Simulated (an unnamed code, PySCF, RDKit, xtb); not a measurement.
# C5H8: a search for the lowest isomer, part 2 of 2

Task: start from the formula C5H8, draw up candidate structures, narrow them down in stages, and characterise the one that lies lowest at 200 K.

xtb, the unnamed code and PySCF; isolated molecules. The steps go on from the part before.

### Step 11. c341a at CCSD(T)/def2-SVP

Contents of input.yaml:

```yaml
crystal:
  periodic: [false, false, false]
  atoms:
    - {symbol: C, position_ang: [-2.614919, -1.598799, 1.808044]}
    - {symbol: C, position_ang: [-1.641070, -1.894940, 0.935437]}
    - {symbol: C, position_ang: [-0.793997, -0.914516, 0.279470]}
    - {symbol: C, position_ang: [0.180059, -1.222431, -0.592974]}
    - {symbol: C, position_ang: [1.064355, -0.241076, -1.280664]}
    - {symbol: H, position_ang: [-2.833674, -0.562585, 2.084530]}
    - {symbol: H, position_ang: [-3.223194, -2.377927, 2.272849]}
    - {symbol: H, position_ang: [-1.451445, -2.945633, 0.683108]}
    - {symbol: H, position_ang: [-0.976903, 0.139585, 0.525651]}
    - {symbol: H, position_ang: [0.347525, -2.282451, -0.825953]}
    - {symbol: H, position_ang: [2.126278, -0.428046, -1.046335]}
    - {symbol: H, position_ang: [0.827659, 0.793404, -0.991578]}
    - {symbol: H, position_ang: [0.971913, -0.320396, -2.377322]}
basis:
  gaussian: {orbitals: def2-SVP}
correlation: {method: ccsd_t, frozen_orbitals: {C: 1, H: 0}}
```

Run with:

```console
dft run input.yaml --threads 2 --pin off --max-ram 4350MiB --events-out events.jsonl --progress --plain --runs-dir runs
```

Log, shortened:

```text
Warning: RAYON_NUM_THREADS=2 ignored (pool sized by the plan → 2); use --threads N
Functional definition: HF
  name "HF"
[...]
1146 factors; integrals over basis functions are off by at most 1.3e-3 eV
[...]
mean field -5274.12796558 eV, -193.8206278027 hartree, gradient 1.4e-6 eV, S^2 0.000000; 0 other end points of the search recorded, 0 dependent functions left out; unrestricted orbitals would lower it
5 core orbitals not correlated: weight in the atoms' cores, before any rotation towards them, 1.000 or more for the frozen orbitals, at most 0.000 for the correlated occupied ones
reference -5274.12796558 eV, -193.8206278027 hartree; 14, 14 occupied and 91, 91 virtual orbitals, 1146 factors
second order -18.45085658 eV of doubles, -0.00000000 eV of singles
cycle   1  -19.35026776 eV  change   -9.0e-1 eV  update   9.7e-2
[...]
cycle  10  -20.02591371 eV  change    1.7e-5 eV  update   1.4e-5
perturbative correction -0.73680528 eV, -0.0270770946 hartree
Total energy: -5294.89068457 eV, -194.5836436520 hartree
```

Run time: 9.3 s. Hardware: 2 threads of Arm Neoverse V2, shared host.

For c341a, c513a the log finds that unrestricted Hartree-Fock orbitals lie lower, a sign to watch the closed-shell reference there.

### Step 12. Free energies and the winner

Energies in kcal/mol from c390a; G adds the thermal terms to the CCSD(T)/def2-SVP + MP2/def2-TZVPP - MP2/def2-SVP energy. The columns left of the relaxed level are at the tight-binding geometries.

| label | SMILES | spin | GFN2-xTB | HF/STO-3G | r2SCAN-D4/def2-SVP | PBE0-D3(BJ)/def2-SVP | HF/def2-SVP | MP2/def2-SVP | CCSD(T)/def2-SVP + MP2/def2-TZVPP - MP2/def2-SVP | G | share at equilibrium | T1 |
| --- | --- | --- | --- | --- | --- | --- | --- | --- | --- | --- | --- | --- |
| c390a | C1=CCCC1 | singlet | 0.0 | 0.0 | 0.0 | 0.0 | 0.0 | 0.0 | 0.0 | 0.0 | 100.0 % | 0.009 |
| c513a | C=CC(=C)C | singlet | 24.0 | 44.0 | 13.0 | 16.4 | 11.2 | 14.8 | 11.0 | 8.6 | < 0.1 % | 0.010 |
| c341a | C=C/C=C/C | singlet | 22.9 | 42.4 | 12.5 | 15.7 | 10.1 | 14.9 | 11.7 | 9.0 | < 0.1 % | 0.010 |

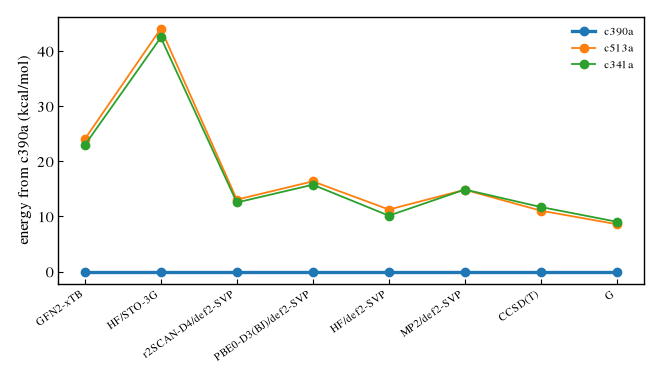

The finalists at each level, measured from c390a.

Lowest found: c390a, `C1=CCCC1`, a singlet of point group Cs. Bond lengths: C1–C2 1.337 Å, C2–C3 1.504 Å, C3–C4 1.539 Å, C1–C5 1.504 Å, C4–C5 1.539 Å, C1–H6 1.093 Å, C2–H7 1.093 Å, C3–H8 1.107 Å, C3–H9 1.102 Å, C4–H10 1.102 Å, C4–H11 1.100 Å, C5–H12 1.107 Å, C5–H13 1.102 Å. Some angles: C1–C2–C3 111.7°, C2–C1–C5 111.7°, C2–C3–C4 102.9°, C3–C4–C5 105.4°, C1–C5–C4 102.9°, C1–C2–H7 125.0°, C3–C2–H7 123.3°, C2–C1–H6 125.0°, C5–C1–H6 123.3°, C2–C3–H8 110.1°.

```xyz
13

C    -1.9344   -0.8829    0.3714
C    -1.2146   -1.6499    1.1962
C     0.2384   -1.6737    0.8078
C     0.2248   -1.0784   -0.6117
C    -1.0808   -0.2680   -0.7038
H    -3.0028   -0.6780    0.4791
H    -1.6083   -2.1637    2.0771
H     0.8297   -1.0557    1.5103
H     0.6822   -2.6822    0.8426
H     0.1881   -1.9004   -1.3441
H     1.1209   -0.4830   -0.8400
H    -0.9173    0.8058   -0.4916
H    -1.5409   -0.3135   -1.7045
```

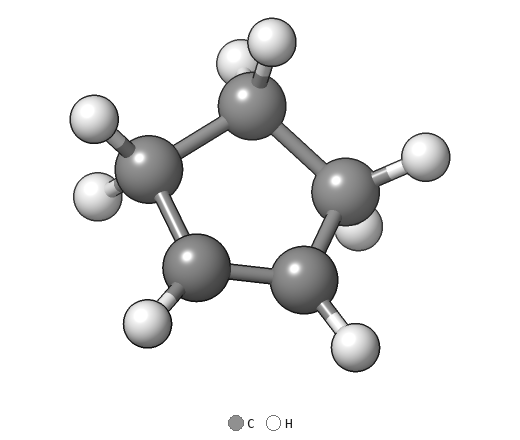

The lowest structure found, seen from a chosen angle (carbon grey, hydrogen white).

### Step 13. Density, orbitals and dipole (PBE0/def2-TZVPD)

Contents of input.yaml:

```yaml
crystal:
  periodic: [false, false, false]
  atoms:
    - {symbol: C, position_ang: [-1.934439, -0.882897, 0.371353]}
    - {symbol: C, position_ang: [-1.214600, -1.649902, 1.196180]}
    - {symbol: C, position_ang: [0.238449, -1.673714, 0.807796]}
    - {symbol: C, position_ang: [0.224750, -1.078369, -0.611669]}
    - {symbol: C, position_ang: [-1.080760, -0.268025, -0.703802]}
    - {symbol: H, position_ang: [-3.002765, -0.678029, 0.479137]}
    - {symbol: H, position_ang: [-1.608266, -2.163692, 2.077064]}
    - {symbol: H, position_ang: [0.829663, -1.055735, 1.510251]}
    - {symbol: H, position_ang: [0.682178, -2.682245, 0.842624]}
    - {symbol: H, position_ang: [0.188076, -1.900436, -1.344135]}
    - {symbol: H, position_ang: [1.120864, -0.482980, -0.840049]}
    - {symbol: H, position_ang: [-0.917295, 0.805811, -0.491600]}
    - {symbol: H, position_ang: [-1.540890, -0.313523, -1.704528]}
basis:
  gaussian:
    orbitals: def2-TZVPD
hamiltonian:
  xc: pbe0
output: {forces: true, orbitals: {seedname: orbitals}}
```

Run with:

```console
dft run input.yaml --threads 2 --pin off --max-ram 4350MiB --events-out events.jsonl --progress --plain --runs-dir runs
```

Log, shortened:

```text
Warning: RAYON_NUM_THREADS=2 ignored (pool sized by the plan → 2); use --threads N
[... 2 set-up lines as earlier in the session ...]
[...]
1278 factors; their error is unknown
[...]
mean field -5310.41503493 eV, -195.1541530051 hartree, gradient 9.8e-6 eV, S^2 0.000000; 0 other end points of the search recorded, 0 dependent functions left out
[...]
reference -5310.41507253 eV, -195.1541543870 hartree; 19, 19 occupied and 238, 238 virtual orbitals, 1278 factors
[...]
Atom 8 at     0.682178    -2.682245     0.842624 Å, force    -0.126582     0.249503    -0.024638 eV/Å
Atom 9 at     0.188076    -1.900436    -1.344135 Å, force     0.004243     0.197416     0.179960 eV/Å
Atom 10 at     1.120864    -0.482980    -0.840049 Å, force    -0.233140    -0.137494     0.075571 eV/Å
Atom 11 at    -0.917295     0.805811    -0.491600 Å, force    -0.028138    -0.260246    -0.045904 eV/Å
Atom 12 at    -1.540890    -0.313523    -1.704528 Å, force     0.117764    -0.010554     0.254723 eV/Å
Dipole moment:     0.043253     0.022262    -0.017040 e Å
```

Wall time 7.5 s (2 threads of Arm Neoverse V2, shared host); peak memory 0.69 GiB.

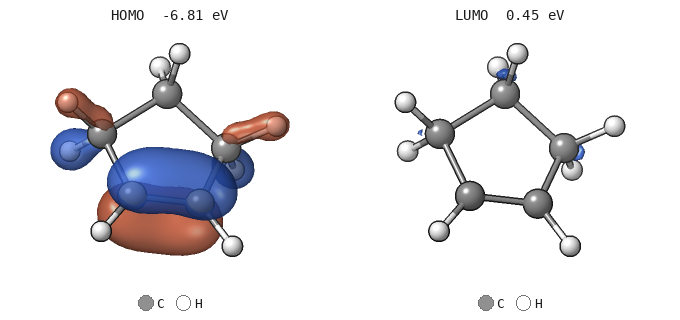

Frontier orbitals of this run, surfaces at ±0.2 Å^-3/2.

### Step 14. Frequencies after a tight-binding relaxation (GFN2-xTB)

Contents of start.xyz:

```xyz
13
c390a
C     -1.934439    -0.882897     0.371353
C     -1.214600    -1.649902     1.196180
C      0.238449    -1.673714     0.807796
C      0.224750    -1.078369    -0.611669
C     -1.080760    -0.268025    -0.703802
H     -3.002765    -0.678029     0.479137
H     -1.608266    -2.163692     2.077064
H      0.829663    -1.055735     1.510251
H      0.682178    -2.682245     0.842624
H      0.188076    -1.900436    -1.344135
H      1.120864    -0.482980    -0.840049
H     -0.917295     0.805811    -0.491600
H     -1.540890    -0.313523    -1.704528
```

Run with:

```console
xtb start.xyz --gfn 2 --ohess tight
```

Log, shortened:

```text
[...]
         ::                     SUMMARY                     ::
         :::::::::::::::::::::::::::::::::::::::::::::::::::::
         :: total energy             -14.760509309845 Eh    ::
         :: gradient norm              0.000093204583 Eh/a0 ::
         :: HOMO-LUMO gap              5.092432001708 eV    ::
         ::.................................................::
         :: SCC energy               -15.007937423352 Eh    ::
         :: -> isotropic ES            0.001956759733 Eh    ::
         :: -> anisotropic ES          0.003586218100 Eh    ::
         :: -> anisotropic XC          0.010261344945 Eh    ::
         :: -> dispersion             -0.007087189219 Eh    ::
         :: repulsion energy           0.247428113507 Eh    ::
         :: add. restraining           0.000000000000 Eh    ::
         :: total charge               0.000000000000 e     ::
         :::::::::::::::::::::::::::::::::::::::::::::::::::::
[...]
          | TOTAL ENERGY              -14.760509309846 Eh   |
          | TOTAL ENTHALPY            -14.640090279458 Eh   |
          | TOTAL FREE ENERGY         -14.673279410551 Eh   |
          | GRADIENT NORM               0.000093201254 Eh/α |
[...]
```

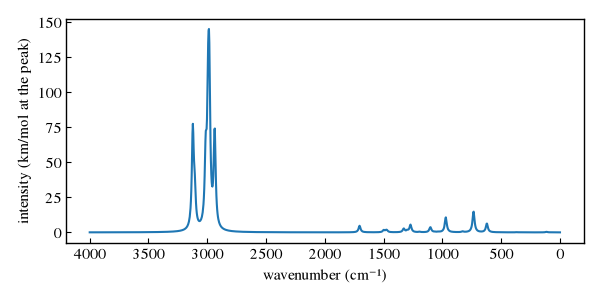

Harmonic infrared spectrum, unscaled, lines broadened by 10 cm⁻¹.

### Step 15. Electronic excitations (TD-B3LYP/def2-SVPD)

An in-house driver calls PySCF's response routines at TD-B3LYP/def2-SVPD; it has no typed input.

Log:

```text
coarse grid: 10392 points
cycle   1  E = -195.1134331513  dE =  4.384e-01  |g| = 3.832e-01  |ddm| = 5.836e+00
cycle   2  E = -195.0871951899  dE =  2.624e-02  |g| = 5.033e-01  |ddm| = 1.528e+00
cycle   3  E = -195.1563445785  dE = -6.915e-02  |g| = 3.301e-02  |ddm| = 8.716e-01
cycle   4  E = -195.1565811473  dE = -2.366e-04  |g| = 8.084e-03  |ddm| = 1.244e-01
cycle   5  E = -195.1565933843  dE = -1.224e-05  |g| = 4.197e-03  |ddm| = 2.479e-02
cycle   6  E = -195.1565980188  dE = -4.634e-06  |g| = 1.673e-04  |ddm| = 8.242e-03
final grid: 99016 points
cycle   7  E = -195.1980326304  dE = -3.407e-05  |g| = 4.678e-03  |ddm| = 1.236e-01
cycle   8  E = -195.1980281760  dE =  4.454e-06  |g| = 6.273e-03  |ddm| = 1.992e-02
cycle   9  E = -195.1980386951  dE = -1.052e-05  |g| = 2.055e-04  |ddm| = 1.109e-02
cycle  10  E = -195.1980387038  dE = -8.674e-09  |g| = 9.114e-05  |ddm| = 9.079e-04
cycle  11  E = -195.1980387053  dE = -1.499e-09  |g| = 5.163e-05  |ddm| = 2.541e-04
cycle  12  E = -195.1980387059  dE = -6.463e-10  |g| = 1.391e-05  |ddm| = 1.029e-04
converged SCF energy = -195.1980387059

Static polarisability (au): isotropic 58.081, principal 47.100 59.450 67.692

Singlet excitations
state   eV       nm        f      main configurations
  1   6.2729    197.7   0.00285   H->L+1 0.99
  2   6.7844    182.7   0.22217   H->L 0.94
  3   7.0971    174.7   0.00071   H->L+2 0.99
  4   7.1135    174.3   0.01376   H->L+3 0.96
  5   7.4515    166.4   0.04511   H->L+4 0.99
  6   7.8540    157.9   0.00067   H->L+6 0.98
  7   7.8590    157.8   0.01456   H->L+5 0.98
  8   8.2349    150.6   0.01184   H->L+7 0.62, H-2->L 0.22, H-3->L 0.15

Triplet excitations (Tamm-Dancoff, eV): 4.2622 6.1697 7.0336
```

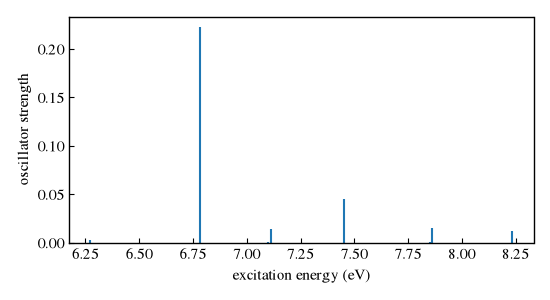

Vertical excitations as sticks.

The roots found:

```csv
excited state,energy (eV),strength
1,6.273,0.0029
2,6.784,0.2222
3,7.097,0.0007
4,7.114,0.0138
5,7.452,0.0451
6,7.854,0.0007
7,7.859,0.0146
8,8.235,0.0118
```

### Step 16. NMR shieldings (GIAO PBE0/pcSseg-1)

An in-house driver calls PySCF's response routines at GIAO PBE0/pcSseg-1; it has no typed input.

Log:

```text
coarse grid: 10392 points
cycle   1  E = -194.9945016337  dE =  5.219e-01  |g| = 3.455e-01  |ddm| = 3.083e+00
cycle   2  E = -194.9851512115  dE =  9.350e-03  |g| = 4.077e-01  |ddm| = 6.779e-01
cycle   3  E = -195.0285247215  dE = -4.337e-02  |g| = 2.696e-02  |ddm| = 3.810e-01
cycle   4  E = -195.0286622635  dE = -1.375e-04  |g| = 7.886e-03  |ddm| = 3.001e-02
cycle   5  E = -195.0286736986  dE = -1.144e-05  |g| = 3.949e-03  |ddm| = 1.008e-02
cycle   6  E = -195.0286776298  dE = -3.931e-06  |g| = 1.584e-04  |ddm| = 3.697e-03
final grid: 99016 points
cycle   7  E = -195.0600091338  dE = -2.367e-05  |g| = 7.017e-03  |ddm| = 2.594e-02
cycle   8  E = -195.0600030466  dE =  6.087e-06  |g| = 8.683e-03  |ddm| = 1.351e-02
cycle   9  E = -195.0600223705  dE = -1.932e-05  |g| = 3.012e-04  |ddm| = 7.410e-03
cycle  10  E = -195.0600223888  dE = -1.840e-08  |g| = 1.000e-04  |ddm| = 3.633e-04
cycle  11  E = -195.0600223910  dE = -2.104e-09  |g| = 4.171e-05  |ddm| = 1.160e-04
cycle  12  E = -195.0600223913  dE = -3.769e-10  |g| = 1.487e-05  |ddm| = 4.534e-05
converged SCF energy = -195.0600223913

GIAO shielding tensors (ppm)
atom      isotropic    diamagn.    paramagn.     s11        s22        s33       span
  0 C       44.490     254.918    -210.428    -67.938     60.708    140.698    208.636
  1 C       44.488     255.420    -210.931    -67.940     60.707    140.699    208.639
  2 C      148.979     246.154     -97.175    128.650    151.024    167.263     38.613
  3 C      158.422     245.196     -86.774    133.659    170.331    171.275     37.616
  4 C      148.984     245.239     -96.255    128.655    151.028    167.269     38.615
  5 H       25.318      29.650      -4.332     24.058     24.574     27.321      3.263
  6 H       25.318      29.457      -4.139     24.058     24.575     27.321      3.263
  7 H       28.935      29.767      -0.832     24.877     26.808     35.120     10.243
  8 H       28.990      28.758       0.231     24.819     26.955     35.196     10.377
  9 H       29.626      29.623       0.003     24.206     28.262     36.411     12.205
 10 H       29.441      30.324      -0.883     25.224     27.488     35.611     10.387
 11 H       28.935      30.186      -1.251     24.878     26.807     35.121     10.243
 12 H       28.990      29.372      -0.383     24.819     26.954     35.196     10.377
```

Isotropic shieldings, averaged over atoms that the bond graph makes equivalent (absolute, not shifts):

```
           atoms  shielding (ppm)
          C1, C2             44.5
          C3, C5            149.0
              C4            158.4
          H6, H7            25.32
H8, H9, H12, H13            28.96
        H10, H11            29.53
```

### Step 17. The cation at the same geometry (PBE0/def2-TZVPD)

input.yaml, as its differences from that of step 13:

```diff
@@ -19,4 +19,7 @@
     orbitals: def2-TZVPD
+total_charge: 1
+magnetization:
+  spin_polarized: true
+  initial_magnetization: 1
 hamiltonian:
   xc: pbe0
-output: {forces: true, orbitals: {seedname: orbitals}}
```

Run with:

```console
dft run input.yaml --threads 2 --pin off --max-ram 4350MiB --events-out events.jsonl --progress --plain --runs-dir runs
```

Log, shortened:

```text
Warning: RAYON_NUM_THREADS=2 ignored (pool sized by the plan → 2); use --threads N
[... 2 set-up lines as earlier in the session ...]
[...]
1278 factors; their error is unknown
[...]
mean field -5301.51441648 eV, -194.8270613102 hartree, gradient 6.2e-5 eV, S^2 0.752860; 0 other end points of the search recorded, 0 dependent functions left out
reference -5301.51444686 eV, -194.8270624266 hartree; 19, 18 occupied and 238, 239 virtual orbitals, 1278 factors
Total energy: -5301.51444686 eV, -194.8270624266 hartree
```

Wall time 9.6 s (2 threads of Arm Neoverse V2, shared host); peak memory 0.78 GiB.

Difference from the parent: 8.90 eV.

### Step 18. The anion at the same geometry (PBE0/def2-TZVPD)

input.yaml, as its differences from that of step 17:

```diff
@@ -19,3 +19,3 @@
     orbitals: def2-TZVPD
-total_charge: 1
+total_charge: -1
 magnetization:
@@ -24,2 +24,4 @@
 hamiltonian:
-  xc: pbe0
+  xc: {name: PBE0}
+scf:
+  lower_state_search: off
```

Run with:

```console
dft run input.yaml --threads 2 --pin off --max-ram 4350MiB --events-out events.jsonl --progress --plain --runs-dir runs
```

Log, shortened:

```text
Warning: RAYON_NUM_THREADS=2 ignored (pool sized by the plan → 2); use --threads N
[... 2 set-up lines as earlier in the session ...]
[...]
1278 factors; their error is unknown
[...]
a density is far from that of the atoms, so the factors are made again for it
1815 factors; integrals over basis functions are off by at most 7.7e-4 eV
mean field -5308.99592911 eV, -195.1020018280 hartree, gradient 7.6e-6 eV, S^2 0.750223; 0 other end points of the search recorded, 0 dependent functions left out
reference -5308.99596526 eV, -195.1020031564 hartree; 20, 19 occupied and 237, 238 virtual orbitals, 1815 factors
Total energy: -5308.99596526 eV, -195.1020031564 hartree
Checks for a lower state left out: stability, starts, cluster_reference, orbital_swaps, neighbouring_geometries, increment
```

Run time: 14 s. Hardware: 2 threads of Arm Neoverse V2, shared host; peak memory 0.88 GiB.

Parent less the species with the added electron: -1.42 eV. The extra electron isn't bound at this geometry, so the number measures the basis, not the molecule.

### Step 19. The triplet at the same geometry (PBE0/def2-TZVPD)

input.yaml, as its differences from that of step 18:

```diff
@@ -1 +1,4 @@
+basis:
+  gaussian:
+    orbitals: def2-TZVPD
 crystal:
@@ -16,12 +19,6 @@
     - {symbol: H, position_ang: [-1.540890, -0.313523, -1.704528]}
-basis:
-  gaussian:
-    orbitals: def2-TZVPD
-total_charge: -1
 magnetization:
   spin_polarized: true
-  initial_magnetization: 1
+  initial_magnetization: 2
 hamiltonian:
   xc: {name: PBE0}
-scf:
-  lower_state_search: off
```

Run with:

```console
dft run input.yaml --threads 2 --pin off --max-ram 4350MiB --events-out events.jsonl --progress --plain --runs-dir runs
```

Log, shortened:

```text
Warning: RAYON_NUM_THREADS=2 ignored (pool sized by the plan → 2); use --threads N
[... 2 set-up lines as earlier in the session ...]
[...]
1278 factors; their error is unknown
[...]
mean field -5306.30091493 eV, -195.0029618836 hartree, gradient 8.7e-5 eV, S^2 2.009448; 0 other end points of the search recorded, 0 dependent functions left out
reference -5306.30095299 eV, -195.0029632825 hartree; 20, 18 occupied and 237, 239 virtual orbitals, 1278 factors
Total energy: -5306.30095299 eV, -195.0029632825 hartree
```

It took 9.9 s on 2 threads of Arm Neoverse V2, shared host; peak memory 0.78 GiB.

It lies 4.11 eV above the singlet.

### Step 20. Summary of results

This closing draws on all 2 parts.

| quantity | value |
| --- | --- |
| lowest structure found | C1=CCCC1, singlet, Cs |
| next finalist | C=CC(=C)C, singlet, 8.6 kcal/mol higher in G |
| share at equilibrium, among the finalists | 100.0 % |
| funnel | 118 starts, 107 minima at GFN2-xTB, 19 screening runs, 4 relaxed, 3 ranked |
| harmonic wavenumbers, lowest and highest (PBE0-D3(BJ)/def2-SVP) | 164 and 3232 cm⁻¹ |
| rotational constants, same geometry | 0.245, 0.2421, 0.1325 cm⁻¹ |
| dipole moment (PBE0/def2-TZVPD) | 0.25 D |
| HOMO energy (PBE0/def2-TZVPD) | -6.81 eV |
| LUMO energy (PBE0/def2-TZVPD) | 0.45 eV |
| HOMO–LUMO gap (PBE0/def2-TZVPD) | 7.25 eV |
| lowest excitation (TD-B3LYP/def2-SVPD) | 6.27 eV (f = 0.003) |
| strongest of the states computed, same level | 6.78 eV (f = 0.222) |
| lowest triplet excitation, same level, Tamm-Dancoff | 4.26 eV |
| vertical ionisation energy | 8.90 eV |
| vertical electron affinity | -1.42 eV (unbound: the value depends on the basis) |
| vertical triplet less singlet | +4.11 eV |

In words: The lowest structure found is `C1=CCCC1`. Among the finalists first place is clear (8.6 kcal/mol); structures outside the list aren't covered. GFN2-xTB, HF/STO-3G, r2SCAN-D4/def2-SVP, PBE0-D3(BJ)/def2-SVP, HF/def2-SVP and MP2/def2-SVP already put its bonding pattern lowest among the structures in one piece. 8 minima inside the window were never screened. Measured dipole moment: 0.19 D (NIST CCCBDB Release 22 (SRD 101), experimental dipoles); the calculated dipole moment, 0.25 D, differs by +0.06 D. Measured ionisation energy: 9.01 eV (quoted in “Vacuum Ultraviolet Photoionization Study on the Decomposition of JP-10 (exo-Tetrahydrodicyclopentadiene) in a High-Temperature Chemical Reactor: Product Identification and Branching Ratios”, 2018, arxiv:1808.07681); the calculated vertical ionisation energy, 8.90 eV, differs by -0.11 eV. Unless marked vertical, the measured value is likely adiabatic, which lies below the vertical one, so the like-for-like miss differs. The search is not exhaustive (a finite list of starts, one conformer a finalist), so a lower isomer can't be ruled out. Patterns outside the rules of the enumeration were met only by chance. The lowest isomer need not be the one that is made and kept in a bottle, which depends on barriers.
